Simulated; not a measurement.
# Al₂O₃: a line through a two-coordinate scan, part 2 of 2

Aim: follow the energy of Al₂O₃ (P-6m2, No. 187; 5 atoms in the cell) along one coordinate, lattice constant a (and b), with the other held at lattice constant c = 6.315 Å.

DFT LDA+D3(BJ), scalar-relativistic, plane waves, PAW. The steps go on from the part before.

## 7. Point (2.822 Å, 6.315 Å)

input.yaml

```yaml
crystal:
  lattice:
    - [2.8216767552, 0.0, 0.0]
    - [-1.4108383776, 2.4436437513, 0.0]
    - [0.0, 0.0, 6.3149]
  atoms:
    - { symbol: Al, position: [0.0, 0.0, 0.1965910739] }
    - { symbol: Al, position: [0.0, 0.0, 0.8034089261] }
    - { symbol: O, position: [0.3333333333, 0.6666666667, 0.2931479054] }
    - { symbol: O, position: [0.6666666667, 0.3333333333, 0.0] }
    - { symbol: O, position: [0.3333333333, 0.6666666667, 0.7068520946] }
basis:
  ecutwfc: 520.0
kpoints:
  mp_grid: { grid: [9, 9, 4] }
hamiltonian:
  xc: lda
  dispersion: d3bj
scf:
  occupations: { method: gaussian, width: 0.05 }
output:
  forces: true
  stress: true
  eigenvalues: true
```

On the command line:

```sh
> dft run input.yaml --threads 1 --pin off --max-ram 2048MiB --backend cpu --events-out ev --progress --plain --runs-dir out
```

Log, cut to the lines that bear on the results:

```text
[...]
SCF converged after 7 iterations
Free energy (F): -2699.174425 eV
[...]
E sigma→0 (E₀):  -2699.174425 eV
Fermi energy:    9.805854 eV
[...]
--- Forces (eV/Å), atoms counted from 1 ---
  atom   1  Al     0.00000000    -0.00000000     1.40058197
  atom   2  Al    -0.00000000    -0.00000000    -1.40058197
  atom   3  O     -0.00000000     0.00000000     1.11347181
  atom   4  O      0.00000000    -0.00000000     0.00000000
  atom   5  O      0.00000000     0.00000000    -1.11347181
[...]
--- Stress (GPa, compression-positive) ---
        7.825026       0.000000       0.000000
        0.000000       7.825026       0.000000
        0.000000       0.000000      36.543335
  P = ⅓ Tr σ = 17.3978 GPa (173.978 kbar)
--- Band table (eV; the first three rows and the last of 36) ---
  k-point 0: bands = ["-12.9966", "-10.7631", "-9.5995", "1.8268", "3.9915", "4.5064", "4.5064", "5.5494", "5.5494", "5.8620", "5.8620", "7.5240", "11.9900", "14.6356", "16.9407", "20.5949"]
[...]
```

It took 3.5 s on 1 thread of Intel Xeon Platinum 8259CL at 2.50GHz (Skylake/Cascade Lake), shared host; peak memory 0.37 GiB.

Energy on the map's scale: 91 meV/atom.

## 8. Grid point (2.843 Å, 6.315 Å)

Edit input.yaml of step 7 so:

```diff
@@ -2,4 +2,4 @@
   lattice:
-    - [2.8216767552, 0.0, 0.0]
-    - [-1.4108383776, 2.4436437513, 0.0]
+    - [2.8428, 0.0, 0.0]
+    - [-1.4214, 2.4619370179, 0.0]
     - [0.0, 0.0, 6.3149]
@@ -24 +24,5 @@
   eigenvalues: true
+  write_density: true
+  write_potential: true
+  elf: true
+  volumetric_format: npy
```

On the command line:

```sh
> dft run input.yaml --threads 1 --pin off --max-ram 2048MiB --backend cpu --events-out ev --progress --plain --runs-dir out
```

Log, cut to the lines that bear on the results:

```text
[...]
SCF converged after 7 iterations
Free energy (F): -2699.194171 eV
[...]
E sigma→0 (E₀):  -2699.194171 eV
Fermi energy:    9.545734 eV
[...]
--- Forces (eV/Å), atoms counted from 1 ---
  atom   1  Al     0.00000000    -0.00000000     1.55798252
  atom   2  Al     0.00000000    -0.00000000    -1.55798252
  atom   3  O     -0.00000000     0.00000000     0.88580414
  atom   4  O     -0.00000000    -0.00000000     0.00000000
  atom   5  O     -0.00000000     0.00000000    -0.88580414
[...]
--- Stress (GPa, compression-positive) ---
        1.922495       0.000000       0.000000
        0.000000       1.922495       0.000000
        0.000000       0.000000      34.544951
  P = ⅓ Tr σ = 12.7966 GPa (127.966 kbar)
--- Band table (eV; the first three rows and the last of 36) ---
  k-point 0: bands = ["-13.0382", "-10.8246", "-9.6918", "1.7607", "3.8749", "4.3423", "4.3423", "5.3889", "5.3889", "5.6843", "5.6843", "7.3851", "11.6138", "14.3008", "16.5567", "20.3465", "20.9607"]
[...]
```

Wall time 4.8 s (1 thread of Intel Xeon Platinum 8259CL at 2.50GHz (Skylake/Cascade Lake), shared host); peak memory 0.39 GiB.

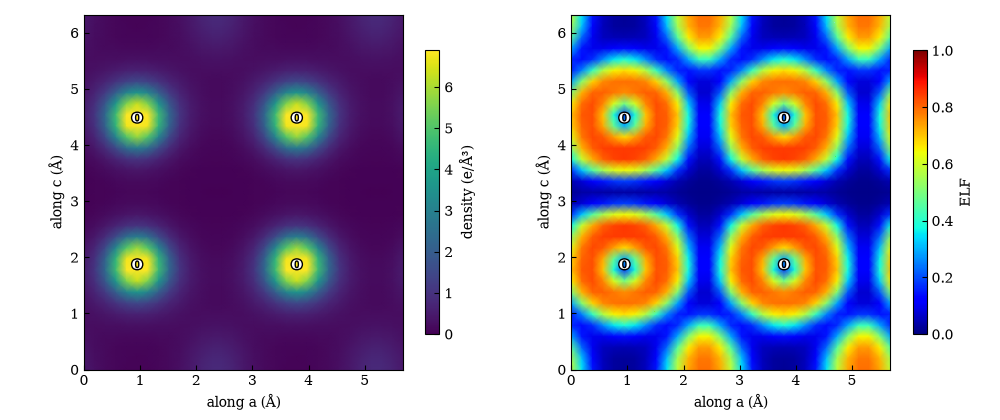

Density (left) and ELF (right) in a lattice plane of the grid's cell (edges 2.84 and 6.31 Å, at 0.667 of the third edge), which holds O. Only atoms in the plane are labelled; the density scale stops at 6.89 e/Å³. Both are smooth fields of the valence electrons: close to the nuclei they are not physical.

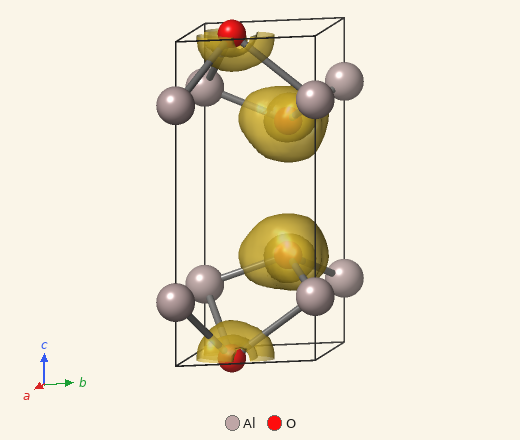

Surface of ELF = 0.79, drawn in one cell.

The highest ELF values outside the cores: 0.87 on the O–Al line, 0.7 Å from O; 0.85 in the shell around O, 0.7 Å from O.

On the map this point reads 88 meV/atom.

## 9. Point (2.885 Å, 6.315 Å)

Edit input.yaml of step 8 so:

```diff
@@ -2,4 +2,4 @@
   lattice:
-    - [2.8428, 0.0, 0.0]
-    - [-1.4214, 2.4619370179, 0.0]
+    - [2.8852, 0.0, 0.0]
+    - [-1.4426, 2.498656495, 0.0]
     - [0.0, 0.0, 6.3149]
@@ -24,5 +24 @@
   eigenvalues: true
-  write_density: true
-  write_potential: true
-  elf: true
-  volumetric_format: npy
```

On the command line:

```sh
> dft run input.yaml --threads 1 --pin off --max-ram 2048MiB --backend cpu --events-out ev --progress --plain --runs-dir out
```

Log, cut to the lines that bear on the results:

```text
Warning: the engine holds no damping parameters fitted to this dispersion correction and functional, so the run takes those fitted to pbe (hamiltonian.dispersion, under Limitations)
Warning: RAYON_NUM_THREADS=1 ignored (pool sized by the plan → 1); use --threads N
[...]
Pseudopotentials: kind: paw
Pseudopotential: Al, paw, valence charge 3, recommended cutoff 420 eV (normal), Al.paw
Pseudopotential: O, paw, valence charge 6, recommended cutoff 420 eV (normal), O.paw
Functional definition: SPW92
[...]
Crystal: 5 atoms, lattice volume = 45.525 Å³
Basis set: ecut = 520 eV, 1223 PW (Γ)
Bands: 17, of which v1, the nominal top of the filled ones, is band 12 counted from 1 (11 counted from 0)
Symmetry: 12 space group operations
Space group: P-6m2 (ITA 187), of the structure as read, at distance tolerance 3.6e-5 Å
k-points: 36 of 324 (time reversal used)
[...]
SCF iter   1: F=—  HF=-2699.191263 eV  |F-HF|=—  |Δ(HF+E_count)|=         —  Δρ=1.49e-2  dr2=8.57e-2  ethr=1.77e-3  ⟨swp⟩=6.2  Hψ=3753  notcnv=0
[...]
SCF iter   7: F=-2699.164763 eV  HF=-2699.164763 eV  |F-HF|=1.77e-8  |Δ(HF+E_count)|=   5.80e-8  Δρ=9.96e-6  dr2=2.76e-8  ethr=4.17e-10  ⟨swp⟩=6.0  Hψ=2875  notcnv=0
[...]
SCF converged after 7 iterations
Free energy (F): -2699.164763 eV
[...]
E sigma→0 (E₀):  -2699.164763 eV
Fermi energy:    9.039005 eV
[...]
--- Forces (eV/Å), atoms counted from 1 ---
  atom   1  Al     0.00000000    -0.00000000     1.83753854
  atom   2  Al     0.00000000     0.00000000    -1.83753854
  atom   3  O      0.00000000     0.00000000     0.47047895
  atom   4  O      0.00000000    -0.00000000     0.00000000
  atom   5  O      0.00000000     0.00000000    -0.47047895
[...]
--- Stress (GPa, compression-positive) ---
       -8.735791       0.000000       0.000000
        0.000000      -8.735791       0.000000
        0.000000       0.000000      30.906735
  P = ⅓ Tr σ = 4.4784 GPa (44.784 kbar)
--- Band table (eV; the first three rows and the last of 36) ---
  k-point 0: bands = ["-13.1181", "-10.9449", "-9.8736", "1.6314", "3.6441", "4.0267", "4.0267", "5.0787", "5.0787", "5.3411", "5.3411", "7.1127", "10.8820", "13.6514", "15.8093", "19.8637"]
[...]
```

Wall time 3.8 s (1 thread of Intel Xeon Platinum 8259CL at 2.50GHz (Skylake/Cascade Lake), shared host); peak memory 0.38 GiB.

Energy on the map's scale: 93 meV/atom.

## 10. The run at (2.906 Å, 6.315 Å)

Edit input.yaml of step 9 so:

```diff
@@ -2,4 +2,4 @@
   lattice:
-    - [2.8852, 0.0, 0.0]
-    - [-1.4426, 2.498656495, 0.0]
+    - [2.9063, 0.0, 0.0]
+    - [-1.45315, 2.516929631, 0.0]
     - [0.0, 0.0, 6.3149]
```

On the command line:

```sh
> dft run input.yaml --threads 1 --pin off --max-ram 2048MiB --backend cpu --events-out ev --progress --plain --runs-dir out
```

Log, cut to the lines that bear on the results:

```text
[...]
SCF converged after 7 iterations
Free energy (F): -2699.118268 eV
[...]
E sigma→0 (E₀):  -2699.118268 eV
Fermi energy:    8.794216 eV
[...]
--- Forces (eV/Å), atoms counted from 1 ---
  atom   1  Al     0.00000000    -0.00000000     1.95984380
  atom   2  Al     0.00000000    -0.00000000    -1.95984380
  atom   3  O     -0.00000000     0.00000000     0.28319450
  atom   4  O      0.00000000    -0.00000000     0.00000000
  atom   5  O     -0.00000000     0.00000000    -0.28319450
[...]
--- Stress (GPa, compression-positive) ---
      -13.492808       0.000000       0.000000
       -0.000000     -13.492808       0.000000
        0.000000       0.000000      29.266167
  P = ⅓ Tr σ = 0.7602 GPa (7.602 kbar)
--- Band table (eV; the first three rows and the last of 36) ---
  k-point 0: bands = ["-13.1563", "-11.0033", "-9.9625", "1.5686", "3.5308", "3.8761", "3.8761", "4.9301", "4.9301", "5.1766", "5.1766", "6.9802", "10.5291", "13.3390", "15.4486", "19.6310"]
[...]
```

Run time: 3.8 s. Hardware: 1 thread of Intel Xeon Platinum 8259CL at 2.50GHz (Skylake/Cascade Lake), shared host; peak memory 0.39 GiB.

On the map this point reads 103 meV/atom.

## 11. Results

This closing draws on all 2 parts.

```
lattice constant a (and b) (Å)  step  energy (meV/atom)  slope (meV/atom per Å)  pressure (GPa)  band gap on the k-mesh (eV)  largest force on an atom (eV/Å)
                         2.737     3                160                   −1347            39.4                         5.36                             2.18
                         2.758     4                134                   −1063            33.3                         5.10                             1.89
                         2.779     5                114                    −795            27.6                         4.85                             1.61
                         2.800     6                100                    −542            22.3                         4.61                             1.36
                         2.822     7                 91                    −301            17.4                         4.37                             1.40
                         2.843     8                 88                     −75            12.8                         4.14                             1.56
                         2.864     –                 88                     141             8.5                         3.91                             1.70
                         2.885     9                 93                     344             4.5                         3.69                             1.84
                         2.906    10                103                     535             0.8                         3.47                             1.96
```

Energies count from the relaxed crystal. Rows without a step come from runs not printed here or follow by symmetry. Slopes come from the forces (and the stress, where the cell changes), not from differences of energies.

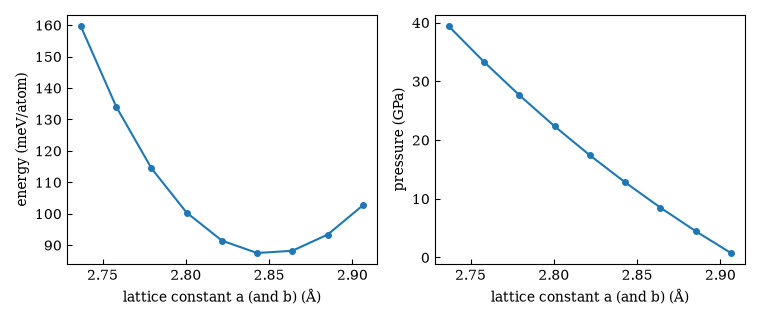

Energy and pressure along the line.

In words: The lowest point of the line is at 2.843 Å, 88 meV/atom from the zero. A fit to energies and slopes at the lowest point and its two neighbours puts the minimum at 2.8500 Å, with a curvature of about 10000 meV/atom per Å². The highest point computed, at 2.737 Å, lies 72 meV/atom above the lowest. This is one cut through a surface in two coordinates; the map's lowest point lies off it. With the other coordinates free, the energies away from the reference would be the same or lower.

These are semilocal Kohn-Sham gaps, which aren't the measured quantity. Such gaps usually fall short of the measured ones.
